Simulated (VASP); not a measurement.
# Bands of LaB₆ along high-symmetry lines, by element

LaB₆ (space group Pm3̄m, No. 221); a = 4.131 Å. Computed with PBEsol in VASP (7 × 7 × 7 k-points). The size of the dots shows how much of each state lies on each element, as shares of the weight projected on atoms.

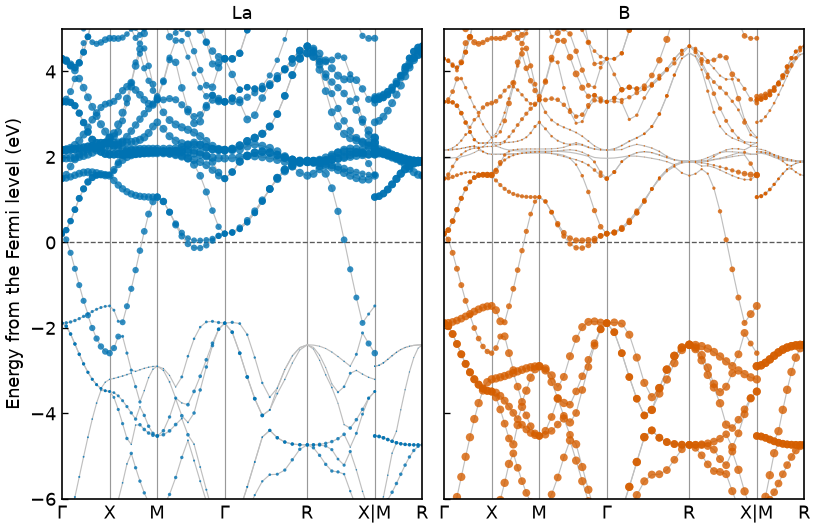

Within 0.3 eV of the Fermi level the states on these lines have 55 % of their weight on La and 45 % on B.

The run (VASP, SCF and bands, PBEsol, LaB6, 7 atoms, k-mesh 7×7×7, cutoff 420 eV) took 28 s on 4 MPI ranks of Intel Xeon Platinum 8259CL at 2.50GHz (Skylake/Cascade Lake), shared host.
